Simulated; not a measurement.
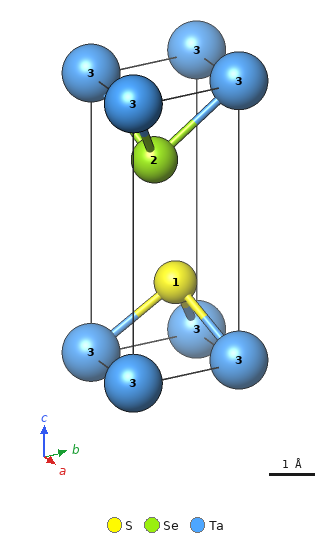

*The input geometry (ball-and-stick view of the cell of the calculation, seen slightly off an axis; atoms are numbered from 1 in the order of the input). An atom can appear more than once, as a periodic image.*

## Run report: TaSeS, single-point calculation

The run: single-point calculation of TaSeS (P3m1, 3 atoms in the cell). Method and program: DFT, PBE, dispersion d3bj, plane waves, PAW, spin-polarised.

The structure derives from a Materials Project entry. Figures and captions count atoms from 1; the log counts them from 0 in places.

The input:
```yaml
crystal:
  lattice:
    - [3.42602456322, -1.400969070341e-32, 2.708664586013e-19]
    - [-1.71301228161, 2.967024305738, -1.354332293006e-19]
    - [5.049129907499e-19, -8.16093434596e-33, 6.427267009979]
  atoms:
    - { symbol: S, position: [0.3333333333333, 0.6666666666667, 0.243433690834] }
    - { symbol: Se, position: [0.6666666666667, 0.3333333333333, 0.7459928829739] }
    - { symbol: Ta, position: [-1.626222741084e-21, 1.223491458742e-34, 0.01057342619212], spin: 1.0 }
basis:
  ecutwfc: 420
  ecutrho_ratio: 4
kpoints:
  mp_grid: { grid: [8, 8, 4] }
hamiltonian:
  xc: pbe
  dispersion: d3bj
scf:
  occupations: { method: methfessel_paxton, width: 0.01 }
output:
  forces: true
  stress: true
magnetization:
  spin_polarized: true
```

Command:
```bash
dft run input.yaml --threads 4 --pin off --max-ram 8192MiB --backend cpu --events-out ev --progress --plain --runs-dir out
```

What the program printed:
```
Engine: dft, aarch64-unknown-linux-gnu
Pseudopotentials: kind: paw
Pseudopotential: S, paw, valence charge 6, recommended cutoff 420 eV (normal), S.paw
Pseudopotential: Se, paw, valence charge 16, recommended cutoff 420 eV (normal), Se.paw
Pseudopotential: Ta, paw, valence charge 13, recommended cutoff 420 eV (normal), Ta.paw
Functional definition: PBE
  parameter kappa = 0.804
  parameter beta = 0.06672455060314922
  exchange = pbe_x(kappa = kappa, mu = beta*pi^2/3)
  correlation = pbe_c(beta = beta)
Crystal: 3 atoms, lattice volume = 65.334 Å³
Basis set: ecut = 420 eV, 1305 PW (Γ), exchange–correlation on 48×48×90 points (8 copies of the dense FFT grid, shifted against one another)
Bands: 22, of which v1, the nominal top of the filled ones, is band 18 counted from 1 (17 counted from 0)
Symmetry: 6 space group operations
Space group: P3m1 (ITA 156), of the structure as read, at distance tolerance 4.0e-5 Å
Magnetic group: BNS 156.49 (UNI 1279), of the structure as read, at distance tolerance 4.0e-5 Å
k-points: 35 of 256 (time reversal used)
Non-local potential: S, projectors of the file, l = 0: 2, l = 1: 2, l = 2: 2
Non-local potential: Se, projectors of the file, l = 0: 2, l = 1: 2, l = 2: 3, l = 3: 1
Non-local potential: Ta, projectors of the file, l = 0: 3, l = 1: 2, l = 2: 2, l = 3: 1
PAW form: soft (Blöchl's): semilocal exchange-correlation on the pseudo side does not see the compensation charge
PAW one-centre angular grid: S, 110 points (default); XC on 64 Gauss nodes
PAW one-centre angular grid: Se, 590 points (default); XC on 64 Gauss nodes
PAW one-centre angular grid: Ta, 590 points (default); XC on 64 Gauss nodes
Initial density: superposition of atomic densities (chi_scale 0.1, normalization cell, long waves kept (reshape's long-wave potential 0.09 eV rms))
Starting moments: Σ|m| = 1 μB on 1 of 3 sites
Initial wavefunctions: pseudopotential atomic-orbital guess
Functional: x = pbe(κ = 0.804, μ = 0.2195149727645171), c = pbe(β = 0.06672455060314922)
SCF iter   1: F=—  HF=-16308.608772 eV  |F-HF|=—  |Δ(HF+E_count)|=         —  Δρ=3.07e-2 (↑2.47e-2 ↓3.07e-2)  dr2=6.38e0  dr2_m=8.25e-2  M=0.250 μB ∫|m|=0.292 μB  β_m=0.30  ethr=3.10e-3  ⟨swp⟩=6.1  Hψ=7659  notcnv=0
Mixer restart at iter 1: flushing history
preconditioner: auto → Kerker (q_TF=auto, 2.459 Å⁻¹)  [metal: Δε(μ)=0.010 eV  Ē_g=8.569 eV  σ=0.010 eV  W_gap=0.48  n_scr=22 (ndim 8)  ℏωp=18.9 eV  f_vac=0.021  D(μ)=3.58/eV (n_scr^D=36)]
spin=Collinear: Kerker preconditioning applied to the charge; magnetization (m = ρ↑ − ρ↓) channel mixes plain (no charge-response kernel on spin).
SCF iter   2: F=—  HF=-16308.153144 eV  |F-HF|=—  |Δ(HF+E_count)|=   4.56e-1  Δρ=2.29e-2 (↑1.86e-2 ↓2.29e-2)  dr2=3.92e0  dr2_m=4.12e-2  M=0.250 μB ∫|m|=0.286 μB  β_m=0.65  ethr=3.10e-3  ⟨swp⟩=2.0  Hψ=2354  notcnv=0  defer=32
preconditioner: auto → Resta (q_TF=auto, 2.459 Å⁻¹)  ε∞=6.0  [insulator: Δε(μ)=0.020 eV  Ē_g=8.502 eV  σ=0.010 eV  W_gap=0.54  n_scr=22 (ndim 8)  ℏωp=18.9 eV  f_vac=0.018  D(μ)=3.95/eV (n_scr^D=36)  ε∞_Penn≈6.0]
spin=Collinear: Resta preconditioning applied to the charge; magnetization (m = ρ↑ − ρ↓) channel mixes plain (no charge-response kernel on spin).
SCF iter   3: F=—  HF=-16307.282779 eV  |F-HF|=—  |Δ(HF+E_count)|=   8.70e-1  Δρ=4.97e-3 (↑4.97e-3 ↓4.43e-3)  dr2=1.07e-1  dr2_m=3.09e-4  M=0.228 μB ∫|m|=0.231 μB  β_m=0.68  ethr=3.10e-3  ⟨swp⟩=3.1  Hψ=2582  notcnv=0  defer=32
SCF iter   4: F=—  HF=-16307.309136 eV  |F-HF|=—  |Δ(HF+E_count)|=   2.64e-2  Δρ=2.77e-3 (↑2.77e-3 ↓2.60e-3)  dr2=2.78e-2  dr2_m=5.55e-5  M=0.227 μB ∫|m|=0.229 μB  β_m=0.84  ethr=3.05e-4  ⟨swp⟩=2.9  Hψ=3373  notcnv=0  defer=31
SCF iter   5: F=—  HF=-16307.316885 eV  |F-HF|=—  |Δ(HF+E_count)|=   7.75e-3  Δρ=7.93e-4 (↑7.62e-4 ↓7.93e-4)  dr2=5.77e-3  dr2_m=2.36e-6  M=0.227 μB ∫|m|=0.228 μB  β_m=0.81  ethr=7.93e-5  ⟨swp⟩=3.0  Hψ=2584  notcnv=0  defer=31
SCF iter   6: F=—  HF=-16307.317469 eV  |F-HF|=—  |Δ(HF+E_count)|=   5.84e-4  Δρ=3.25e-4 (↑3.25e-4 ↓3.04e-4)  dr2=6.93e-4  dr2_m=5.72e-7  M=0.227 μB ∫|m|=0.228 μB  β_m=0.91  ethr=1.65e-5  ⟨swp⟩=2.0  Hψ=2244  notcnv=0  defer=31
SCF iter   7: F=—  HF=-16307.317891 eV  |F-HF|=—  |Δ(HF+E_count)|=   4.22e-4  Δρ=8.92e-5 (↑8.92e-5 ↓8.62e-5)  dr2=2.75e-5  dr2_m=3.04e-7  M=0.227 μB ∫|m|=0.228 μB  β_m=0.95  ethr=1.98e-6  ⟨swp⟩=2.0  Hψ=2286  notcnv=0  defer=31
SCF iter   8: F=—  HF=-16307.317868 eV  |F-HF|=—  |Δ(HF+E_count)|=         —  Δρ=3.83e-5 (↑2.26e-5 ↓3.83e-5)  dr2=4.95e-6  dr2_m=7.50e-8  M=0.227 μB ∫|m|=0.228 μB  β_m=0.95  ethr=7.84e-8  ⟨swp⟩=2.0  Hψ=2235  notcnv=0  defer=31
Mixer restart at iter 8: flushing history
iteration 8: the input's own smearing fills from here on; a Gaussian of 0.01 eV has filled iterations ahead of it
SCF iter   9: F=—  HF=-16307.317871 eV  |F-HF|=—  |Δ(HF+E_count)|=   3.18e-6  S|Δr|=    0.00e0  Δρ=2.73e-5 (↑2.73e-5 ↓2.31e-5)  dr2=4.84e-6  dr2_m=3.70e-9  M=0.227 μB ∫|m|=0.228 μB  β_m=0.95  ethr=1.41e-8  ⟨swp⟩=2.1  Hψ=2159  notcnv=0  defer=31
SCF iter  10: F=—  HF=-16307.317870 eV  |F-HF|=—  |Δ(HF+E_count)|=   3.05e-7  S|Δr|=    0.00e0  Δρ=9.79e-6 (↑6.61e-6 ↓9.79e-6)  dr2=3.40e-7  dr2_m=4.92e-9  M=0.227 μB ∫|m|=0.228 μB  β_m=0.98  ethr=1.38e-8  ⟨swp⟩=2.0  Hψ=1971  notcnv=0  defer=31
SCF iter  11: F=—  HF=-16307.317871 eV  |F-HF|=—  |Δ(HF+E_count)|=   4.23e-7  S|Δr|=    0.00e0  Δρ=2.10e-6 (↑1.90e-6 ↓2.10e-6)  dr2=1.85e-8  dr2_m=6.63e-11  M=0.227 μB ∫|m|=0.228 μB  β_m=0.85  ethr=2.86e-10  ⟨swp⟩=4.4  Hψ=5086  notcnv=0
SCF iter  12: F=-16307.317871 eV  HF=-16307.317871 eV  |F-HF|=2.09e-10  |Δ(HF+E_count)|=   2.15e-8  S|Δr|=    0.00e0  Δρ=7.54e-7 (↑6.65e-7 ↓7.54e-7)  dr2=2.50e-9  dr2_m=2.92e-11  M=0.227 μB ∫|m|=0.228 μB  ethr=5.28e-11  ⟨swp⟩=4.0  Hψ=4597  notcnv=0
SCF 1 converged in 12 iterations: F = -16307.317871 eV  dr2 = 2.50e-9
  greatest PAW one-centre occupation: 1.000 electrons in one spin orbital (limit 2), on the Se atom at site 1 (counted from 0), in its partial waves of l = 2
```

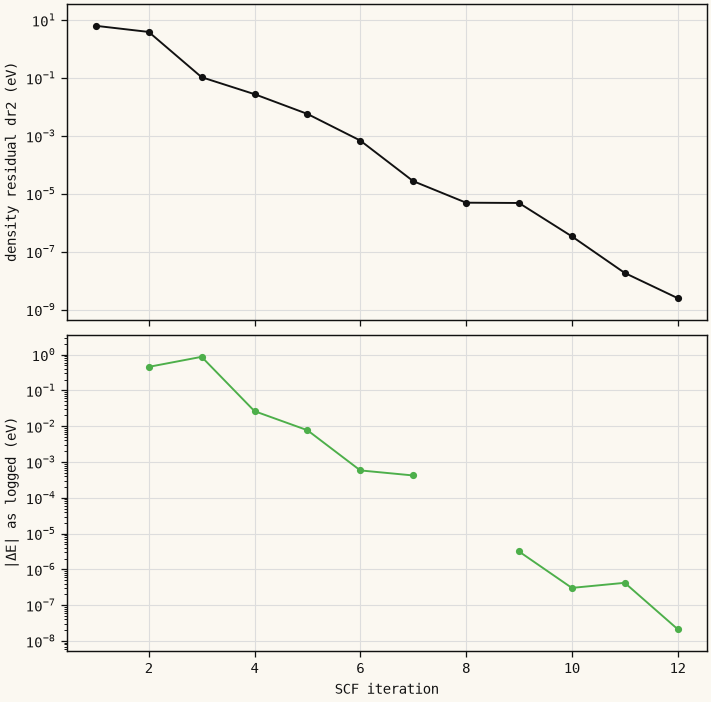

*Convergence of the self-consistent field: density residual dr2 and size of the energy change against the SCF iteration.*

The residual falls at every step.

```
this state was not tested for a lower state beside it, because cold or Methfessel-Paxton smearing, or corrected tetrahedra, fill the levels in a way that the test cannot read (fill_not_monotonic; see scf.lower_state_search)
SCF converged after 12 iterations
Magnetization: 0.2266 μB (17.6133 up, 17.3867 down)
Absolute magnetization: 0.2277 μB (∫|ρ↑−ρ↓|, with the PAW one-centre terms)
Spin contamination: 0.0004 ħ² per cell (⟨S²⟩ above its minimum at these occupations)
Per-site moments (μB) at R_I (Å): [(0.019751184567078434, 1.023176676255743), (0.012995147261667048, 1.076012373260844), (0.09767998529531588, 1.023176676255743)]
Free energy (F): -16307.317871 eV
Harris-Foulkes:  -16307.317871 eV  (|F-HF|=2.09e-10)
Internal energy: -16307.317824 eV  (E = F + TS)
E sigma→0 (E₀):  -16307.317859 eV
Entropy (-TS):   -0.000047 eV (-0.016 meV/atom)
Fermi energy:    10.324369 eV
--- Per-component energies (eV) ---
  E_band       = -564.815702
  E_kinetic    = 590.835956
  E_local      = -4048.531510  (includes V_loc(G=0)·N_el)
  E_nonlocal   = -553.302025
  E_hartree    = 1867.475580
  E_xc         = -420.042534
  E_vxc        = -390.000123  (∫ρ·V_xc dr)
  E_paw        = -10907.984427  (= ΣΔE_a)
  E_vpaw       = 101.233659  (= ΣTr[D̂ρ^β])
  E_aug_tail   = -0.000423  (compensation charges beyond the density's cutoff)
  E_ewald      = -2834.566602
  E_disp       = -1.201840  (pairwise vdW)
  E_smearing   = -0.000047  (= −TS)
  E_closure    = 0.000000  (closes the sum)
  Σ components = -16307.317871   (vs F -16307.317871, Δ=0.00e0)
--- Forces (eV/Å), atoms counted from 1 ---
  atom   1  S      0.00000000    -0.00000000    -0.01234224
  atom   2  Se    -0.00000000     0.00000000    -0.01760298
  atom   3  Ta    -0.00000000    -0.00000000     0.02993024
  max |Σ_I F_I| component: 1.50e-5 eV/Å
--- Stress (GPa, compression-positive) ---
       -2.486311      -0.000000       0.000000
       -0.000000      -2.486311      -0.000000
        0.000000      -0.000000      -2.677942
  P = ⅓ Tr σ = -2.5502 GPa (-25.502 kbar)
```

Key numbers:

- outcome: converged
- space group (tolerance 0.01 Å): P3m1 (156)
- electrons treated: 35
- free energy: −16307.3179 eV
- Fermi energy: 10.324 eV
- net moment of the cell: 0.23 μB
- integrated absolute moment: 0.23 μB
- pressure: −2.55 GPa
- largest force (length of the vector): 0.030 eV/Å
- hardware: 4 threads of Arm Neoverse V2, 24 GiB of memory available, shared host
- wall time: 3.5 s (CPU time 13 s)
- peak memory: 0.42 GiB

Settings chosen away from the usual ones: scf.occupations.method = "methfessel_paxton", scf.occupations.width = 0.01, hamiltonian.dispersion = "d3bj". Warnings of the run: the state was not tested for a lower one. Spin–orbit coupling is left out, which matters for Ta.
